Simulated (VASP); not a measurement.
Run report: Ta, single-point calculation (part 1 of 2)

Ta (slab, 12 atoms in the cell), computed with Kohn-Sham DFT of a periodic cell, PBE, VASP PAW PBE potentials, recommended, no spin polarisation (VASP 6.6.1).

The structure derives from an entry of the Crystallography Open Database. It belongs to a series of runs on one base structure; here: the clean substrate in the cell of the map.

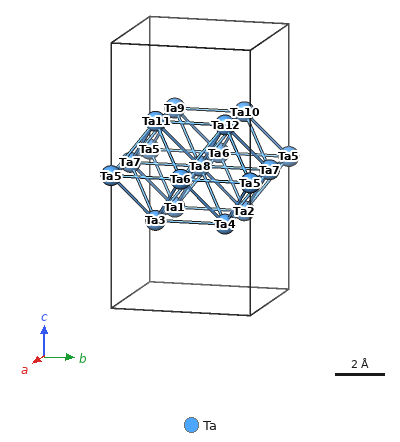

*The structure as given in the input (ball-and-stick view of the cell of the calculation, with the vacuum cut short, seen slightly off an axis; atoms are numbered from 1 in the order of the input).*

## INCAR
```
SYSTEM = Ta
  ALGO = Fast
  DIPOL = 0.5 0.5 0.309
  EDIFF = 1E-6
  ENCUT = 520
  GGA = PE
  IDIPOL = 3
  ISIF = 2
  ISMEAR = 0
  LASPH = .True.
  LCHARG = .True.
  LDIPOL = .True.
  LELF = .True.
  LREAL = .False.
  LVACPOTAV = .True.
  LVHAR = .True.
  LWAVE = .False.
  NBANDS = 78
  NELM = 100
  PREC = Accurate
  SIGMA = 0.1
```

## KPOINTS
```
k-points
0
Gamma
  5 5 1
  0 0 0
```

## POSCAR
```
Ta
1.0
    5.9723607044      0.0000000000      0.0000000000
    0.0000000000      5.9723607044      0.0000000000
    0.0000000000      0.0000000000     19.6753827862
Ta
12
Direct
    0.2500000000      0.2500000000      0.2032997296
    0.2500000000      0.7500000000      0.2032997296
    0.7500000000      0.2500000000      0.2032997296
    0.7500000000      0.7500000000      0.2032997296
    0.0000000000      0.0000000000      0.3094166865
    0.0000000000      0.5000000000      0.3094166865
    0.5000000000      0.0000000000      0.3094166865
    0.5000000000      0.5000000000      0.3094166865
    0.2500000000      0.2500000000      0.4155132774
    0.2500000000      0.7500000000      0.4155132774
    0.7500000000      0.2500000000      0.4155132774
    0.7500000000      0.7500000000      0.4155132774
```

Machine: 1 thread of Intel Xeon @ 2.50GHz (Skylake/Cascade Lake), 160 GiB of memory available, shared host.

Command:
```bash
cat potpaw_PBE.64/Ta_pv/POTCAR > POTCAR
mpirun -np 1 vasp_std > vasp.out
```

## OSZICAR
```
N       E                     dE             d eps       ncg     rms          rms(c)
DAV:   1     0.107535602626E+04    0.10754E+04   -0.72556E+04  1200   0.145E+03
DAV:   2    -0.780437408530E+02   -0.11534E+04   -0.11328E+04  1088   0.374E+02
DAV:   3    -0.135187920875E+03   -0.57144E+02   -0.55055E+02  1164   0.674E+01
DAV:   4    -0.139550540841E+03   -0.43626E+01   -0.40185E+01  1336   0.131E+01
DAV:   5    -0.139802271939E+03   -0.25173E+00   -0.23919E+00  1288   0.273E+00    0.382E+01
RMM:   6    -0.134486312645E+03    0.53160E+01   -0.73520E+01  1150   0.173E+01    0.171E+01
RMM:   7    -0.129929040101E+03    0.45573E+01   -0.29126E+01  1073   0.129E+01    0.101E+01
RMM:   8    -0.127811589495E+03    0.21175E+01   -0.45004E+00  1065   0.659E+00    0.218E+00
RMM:   9    -0.127842220603E+03   -0.30631E-01   -0.24157E+00  1262   0.291E+00    0.110E+00
RMM:  10    -0.127923510583E+03   -0.81290E-01   -0.74194E-01  1337   0.144E+00    0.118E+00
RMM:  11    -0.127854907702E+03    0.68603E-01   -0.20889E-01  1245   0.822E-01    0.565E-01
RMM:  12    -0.127854373665E+03    0.53404E-03   -0.12833E-01  1320   0.593E-01    0.206E-01
RMM:  13    -0.127861202806E+03   -0.68291E-02   -0.58346E-02  1359   0.358E-01    0.224E-01
RMM:  14    -0.127861086162E+03    0.11664E-03   -0.21919E-02  1271   0.220E-01    0.649E-02
RMM:  15    -0.127862469808E+03   -0.13836E-02   -0.12623E-02  1339   0.121E-01    0.337E-02
RMM:  16    -0.127863345062E+03   -0.87525E-03   -0.76072E-03  1349   0.875E-02    0.528E-02
RMM:  17    -0.127863741851E+03   -0.39679E-03   -0.41040E-03  1249   0.616E-02    0.108E-02
RMM:  18    -0.127864054830E+03   -0.31298E-03   -0.30106E-03  1352   0.376E-02    0.850E-03
RMM:  19    -0.127864206527E+03   -0.15170E-03   -0.14940E-03  1150   0.235E-02    0.431E-03
RMM:  20    -0.127864319509E+03   -0.11298E-03   -0.10293E-03  1085   0.148E-02    0.669E-03
RMM:  21    -0.127864404569E+03   -0.85060E-04   -0.52425E-04   954   0.115E-02    0.418E-03
RMM:  22    -0.127864465746E+03   -0.61176E-04   -0.40928E-04  1010   0.972E-03    0.264E-03
RMM:  23    -0.127864491873E+03   -0.26127E-04   -0.22033E-04   821   0.627E-03    0.136E-03
RMM:  24    -0.127864517948E+03   -0.26075E-04   -0.17075E-04   797   0.491E-03    0.127E-03
RMM:  25    -0.127864529050E+03   -0.11102E-04   -0.98811E-05   714   0.414E-03    0.970E-04
RMM:  26    -0.127864536952E+03   -0.79023E-05   -0.75421E-05   546   0.304E-03    0.117E-03
RMM:  27    -0.127864541568E+03   -0.46164E-05   -0.45804E-05   488   0.239E-03    0.164E-03
RMM:  28    -0.127864545076E+03   -0.35082E-05   -0.34816E-05   474   0.201E-03    0.181E-03
RMM:  29    -0.127864547182E+03   -0.21056E-05   -0.21362E-05   504   0.185E-03    0.169E-03
RMM:  30    -0.127864549007E+03   -0.18251E-05   -0.18635E-05   429   0.153E-03    0.188E-03
RMM:  31    -0.127864550041E+03   -0.10338E-05   -0.10157E-05   370   0.129E-03    0.213E-03
RMM:  32    -0.127864550783E+03   -0.74254E-06   -0.74989E-06   332   0.113E-03
   1 F= -.12786455E+03 E0= -.12781569E+03  d E =-.977309E-01
```

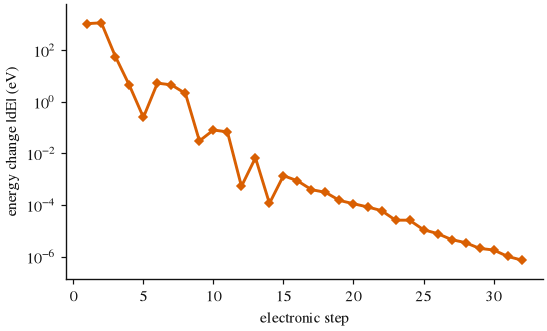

*Convergence of the self-consistent field: energy change |dE| against the electronic step.*

It takes 32 electronic steps. The density is held fixed in the first few steps, and dE rises again when its update begins.

## Parts of OUTCAR
```
SYSTEM = Ta
   EDIFF = 1E-6
   ENCUT = 520
   GGA = PE
   ISIF = 2
   ISMEAR = 0
   LASPH = .True.
   LREAL = .False.
   NELM = 100
   PREC = Accurate

 ion  position               nearest neighbor table
   1  0.250  0.250  0.203-   5 2.97   6 2.97   7 2.97   8 2.97   2 2.99   3 2.99   2 2.99   3 2.99

   2  0.250  0.750  0.203-   5 2.97   6 2.97   7 2.97   8 2.97   1 2.99   4 2.99   1 2.99   4 2.99

   3  0.750  0.250  0.203-   5 2.97   6 2.97   7 2.97   8 2.97   1 2.99   4 2.99   4 2.99   1 2.99

   4  0.750  0.750  0.203-   5 2.97   6 2.97   7 2.97   8 2.97   2 2.99   3 2.99   3 2.99   2 2.99

   5  0.000  0.000  0.309-   9 2.97  10 2.97  11 2.97  12 2.97   1 2.97   2 2.97   3 2.97   4 2.97
                             6 2.99   7 2.99   6 2.99   7 2.99
   6  0.000  0.500  0.309-   9 2.97  10 2.97  11 2.97  12 2.97   1 2.97   2 2.97   3 2.97   4 2.97
                             5 2.99   8 2.99   5 2.99   8 2.99
   7  0.500  0.000  0.309-   9 2.97  10 2.97  11 2.97  12 2.97   1 2.97   2 2.97   3 2.97   4 2.97
                             5 2.99   8 2.99   8 2.99   5 2.99
   8  0.500  0.500  0.309-   9 2.97  10 2.97  11 2.97  12 2.97   1 2.97   2 2.97   3 2.97   4 2.97
                             6 2.99   7 2.99   7 2.99   6 2.99
   9  0.250  0.250  0.416-   5 2.97   6 2.97   7 2.97   8 2.97  10 2.99  11 2.99  10 2.99  11 2.99

  10  0.250  0.750  0.416-   5 2.97   6 2.97   7 2.97   8 2.97   9 2.99  12 2.99   9 2.99  12 2.99

  11  0.750  0.250  0.416-   5 2.97   6 2.97   7 2.97   8 2.97   9 2.99  12 2.99  12 2.99   9 2.99

  12  0.750  0.750  0.416-   5 2.97   6 2.97   7 2.97   8 2.97  10 2.99  11 2.99  11 2.99  10 2.99

  LATTYP: Found a simple tetragonal cell.
 ALAT       =     5.9723607044
 C/A-ratio  =     3.2944063093

  Lattice vectors:

 A1 = (   5.9723607044,   0.0000000000,   0.0000000000)
 A2 = (   0.0000000000,   5.9723607044,   0.0000000000)
 A3 = (   0.0000000000,   0.0000000000,  19.6753827862)

Analysis of symmetry for initial positions (statically):
=====================================================================
 Subroutine PRICEL returns following result:

  LATTYP: Found a simple tetragonal cell.
 ALAT       =     2.9861803522
 C/A-ratio  =     6.5888126187

  Lattice vectors:

 A1 = (   2.9861803522,   0.0000000000,   0.0000000000)
 A2 = (   0.0000000000,   2.9861803522,   0.0000000000)
 A3 = (   0.0000000000,   0.0000000000,  19.6753827862)

   4 primitive cells build up your supercell.

 Routine SETGRP: Setting up the symmetry group for a
 simple tetragonal supercell.

 Subroutine GETGRP returns: Found  8 space group operations
 (whereof  8 operations were pure point group operations)
 out of a pool of 16 trial point group operations.

The static configuration has the point symmetry C_4v.

Analysis of symmetry for dynamics (positions and initial velocities):
=====================================================================
 Subroutine PRICEL returns following result:

  LATTYP: Found a simple tetragonal cell.
 ALAT       =     2.9861803522
 C/A-ratio  =     6.5888126187

  Lattice vectors:

 A1 = (   2.9861803522,   0.0000000000,   0.0000000000)
 A2 = (   0.0000000000,   2.9861803522,   0.0000000000)
 A3 = (   0.0000000000,   0.0000000000,  19.6753827862)

   4 primitive cells build up your supercell.

 Routine SETGRP: Setting up the symmetry group for a
 simple tetragonal supercell.

 Subroutine GETGRP returns: Found  8 space group operations
 (whereof  8 operations were pure point group operations)
 out of a pool of 16 trial point group operations.

The dynamic configuration has the point symmetry C_4v.

 Subroutine INISYM returns: Found  8 space group operations
 (whereof  8 operations are pure point group operations),
 and found     4 'primitive' translations

----------------------------------------------------------------------------------------

                                     Primitive cell

  volume of cell :     175.4508

  direct lattice vectors                    reciprocal lattice vectors
     2.986180352  0.000000000  0.000000000     0.334875956  0.000000000  0.000000000
     0.000000000  2.986180352  0.000000000     0.000000000  0.334875956  0.000000000
     0.000000000  0.000000000 19.675382786     0.000000000  0.000000000  0.050824932

  length of vectors
     2.986180352  2.986180352 19.675382786     0.334875956  0.334875956  0.050824932

  position of ions in fractional coordinates (direct lattice)
     0.500000000  0.500000000  0.203299730
     0.000000000  0.000000000  0.309416687
     0.500000000  0.500000000  0.415513277

  ion indices of the primitive-cell ions
   primitive index   ion index
                 1           1
                 2           5
                 3           9

----------------------------------------------------------------------------------------

 KPOINTS: k-points

Automatic generation of k-mesh.
 Grid dimensions read from file:
 generate k-points for:    5    5    1

 Generating k-lattice:

  Cartesian coordinates                     Fractional coordinates (reciprocal lattice)
     0.033487596  0.000000000  0.000000000     0.200000000  0.000000000  0.000000000
     0.000000000  0.033487596  0.000000000     0.000000000  0.200000000  0.000000000
     0.000000000  0.000000000  0.050824932     0.000000000  0.000000000  1.000000000

  Length of vectors
     0.033487596  0.033487596  0.050824932

  Shift w.r.t. Gamma in fractional coordinates (k-lattice)
     0.000000000  0.000000000  0.000000000

 Subroutine IBZKPT returns following result:
 ===========================================

 Found      6 irreducible k-points:

 Following reciprocal coordinates:
            Coordinates               Weight
  0.000000  0.000000  0.000000      1.000000
  0.200000  0.000000  0.000000      4.000000
  0.400000  0.000000  0.000000      4.000000
  0.200000  0.200000  0.000000      4.000000
  0.400000  0.200000  0.000000      8.000000
  0.400000  0.400000  0.000000      4.000000
   k-points           NKPTS =      6   k-points in BZ     NKDIM =      6   number of bands    NBANDS=     78
   number of dos      NEDOS =    301   number of ions     NIONS =     12
   total plane-waves  NPLWV = 345600
   dimension x,y,z NGX =    48 NGY =   48 NGZ =  150
   dimension x,y,z NGXF=    96 NGYF=   96 NGZF=  300
   ions per type =              12
   NGX,Y,Z   is equivalent  to a cutoff of  13.36, 13.36, 12.67 a.u.
   NGXF,Y,Z  is equivalent  to a cutoff of  26.72, 26.72, 25.35 a.u.
 SYSTEM =  Ta
   PREC   = accura    normal or accurate (medium, high low for compatibility)
   ISTART =      0    job   : 0-new  1-cont  2-samecut
   ICHARG =      2    charge: 1-file 2-atom 10-const
   ISPIN  =      1    spin polarized calculation?
   LNONCOLLINEAR =      F non collinear calculations
   LSORBIT =      F    spin-orbit coupling
   LASPH  =      T    aspherical Exc in radial PAW
   ENCUT  =  520.0 eV  38.22 Ry    6.18 a.u.  11.10 11.10 36.58*2*pi/ulx,y,z
   NELM   =    100;   NELMIN=  2; NELMDL= -5     # of ELM steps
   EDIFF  = 0.1E-05   stopping-criterion for ELM
   LREAL  =      F    real-space projection
   EDIFFG = 0.1E-04   stopping-criterion for IOM
   NSW    =      0    number of steps for IOM
   IBRION =     -1    ionic relax: 0-MD 1-quasi-New 2-CG
   NFREE  =      0    steps in history (QN), initial steepest desc. (CG)
   ISIF   =      2    stress and relaxation
   ISYM   =      2    0-nonsym 1-usesym 2-fastsym
   POTIM  = 0.5000    time-step for ionic-motion
   TEBEG  =    0.0;   TEEND  =   0.0 temperature during run
   PSTRESS=    0.0 pullay stress
   NELECT =     132.0000    total number of electrons
   NUPDOWN=      -1.0000    fix difference up-down
   EMIN   =  10.00;   EMAX   =-10.00  energy-range for DOS
   EFERMI =   0.00;   METHOD = LEGACY
   ISMEAR =     0;   SIGMA  =   0.10  broadening in eV -4-tet -1-fermi 0-gaus
   EFERMI_NEDOS =   21; number of points for ismear=-14 and -15
   IALGO  =     68    algorithm
   IMIX   =      4    mixing-type and parameters
     AMIX     =   0.40;   BMIX     =  1.00
     AMIX_MAG =   1.60;   BMIX_MAG =  1.00
  volume/ion in A,a.u.               =      58.48       394.67
  Fermi-wavevector in a.u.,A,eV,Ry     =   0.937982  1.772529 11.970539  0.879810
  Thomas-Fermi vector in A             =   2.065148
   LORBIT       =      0    0 simple, 1 ext, 2 COOP (PROOUT), +10 PAW based schemes
   GGA     = PE    functional components
   LHFCALC =     F    Hartree Fock is set to
   AEXX    =    0.0000 exact exchange contribution
   IVDW    =     0    specifies the selected vdW correction
   LEPSILON=     F    determine dielectric tensor
   LRPA    =     F    only Hartree local field effects (RPA)
 non-spin polarized calculation
 RMM-DIIS sequential band-by-band and
 Gauss-broadening in eV      SIGMA  =   0.10
  energy-cutoff  :      520.00
  volume of cell :      701.80
 maximum number of plane-waves:     18912
 NGX is ok and might be reduce to    48
   NGX = 23   NGY = 23   NGZ = 73

 dipolmoment           0.000000      0.000000      0.000079 electrons x Angstroem

 number of electron     131.9999981 magnetization

 dipolmoment           0.000000      0.000000     -0.000094 electrons x Angstroem

 Free energy of the ion-electron system (eV)
  ---------------------------------------------------
  ext. energy  EPLUGINS =         0.00000000
  ---------------------------------------------------
  free energy    TOTEN  =      -127.86455078 eV

  energy without entropy =     -127.76681988  energy(sigma->0) =     -127.81568533

 E-fermi :  -1.0549     XC(G=0):  -5.1450     alpha+bet : -4.0958

 val. band max:       -1.0652739134   @ k =   0.2000   0.0000   0.0000
 cond. band min:      -1.0433885080   @ k =   0.2000   0.0000   0.0000
 fundamental gap:      0.0218854054
 Fermi energy:        -1.0549334577

 k-point     1 :       0.0000    0.0000    0.0000
  band No.  band energies     occupation
      1     -36.0805      2.00000
      2     -36.0805      2.00000
      3     -36.0556      2.00000
      4     -36.0556      2.00000
      5     -36.0215      2.00000
      6     -36.0215      2.00000
      7     -36.0078      2.00000
      8     -35.9149      2.00000
      9     -35.9149      2.00000
     10     -35.8508      2.00000
     11     -35.8508      2.00000
     12     -35.7945      2.00000
     13     -35.7311      2.00000
     14     -35.7311      2.00000
     15     -35.6831      2.00000
     16     -35.6751      2.00000
     17     -35.5844      2.00000
     18     -35.5844      2.00000
     19     -35.4814      2.00000
     20     -35.4814      2.00000
     21     -35.4740      2.00000
     22     -35.4740      2.00000
     23     -35.3903      2.00000
     24     -35.3889      2.00000
     25     -35.3889      2.00000
     26     -35.3432      2.00000
     27     -35.3432      2.00000
     28     -35.3426      2.00000
     29     -35.3426      2.00000
     30     -35.2973      2.00000
     31     -35.2973      2.00000
     32     -35.2761      2.00000
     33     -35.2403      2.00000
     34     -35.2403      2.00000
     35     -35.1940      2.00000
     36     -35.1940      2.00000
     37      -8.5581      2.00000
     38      -6.4492      2.00000
     39      -5.5035      2.00000
     40      -5.4865      2.00000
     41      -5.4865      2.00000
     42      -5.1473      2.00000
     43      -5.1473      2.00000
     44      -5.1225      2.00000
     45      -4.8354      2.00000
     46      -4.3133      2.00000
     47      -4.1677      2.00000
     48      -4.1677      2.00000
     49      -3.9971      2.00000
     50      -3.9971      2.00000
     51      -3.7884      2.00000
     52      -3.0536      2.00000
     53      -2.4196      2.00000
     54      -2.4196      2.00000
     55      -2.0283      2.00000
     56      -2.0283      2.00000
     57      -1.9762      2.00000
     58      -1.9762      2.00000
     59      -1.7711      2.00000
     60      -1.7711      2.00000
     61      -1.5932      2.00000
     62      -1.4462      2.00000
     63      -1.4111      2.00000
     64      -1.3202      1.99982
     65      -1.3202      1.99982
     66      -1.1858      1.93581
     67      -1.1858      1.93581
     68      -0.6954      0.00000
     69      -0.6954      0.00000
     70      -0.5539      0.00000
     71      -0.5539      0.00000
     72      -0.3860      0.00000
     73      -0.3860      0.00000
     74      -0.3739      0.00000
     75      -0.3739      0.00000
     76       0.5765      0.00000
     77       0.5791      0.00000
     78       0.6658      0.00000
```

Run time: the PBE single point behind this (12 atoms in its input) needed 28 min (wall time) on one MPI rank of Intel Xeon Platinum 8175M (Skylake/Cascade Lake). The machine was shared with other jobs.
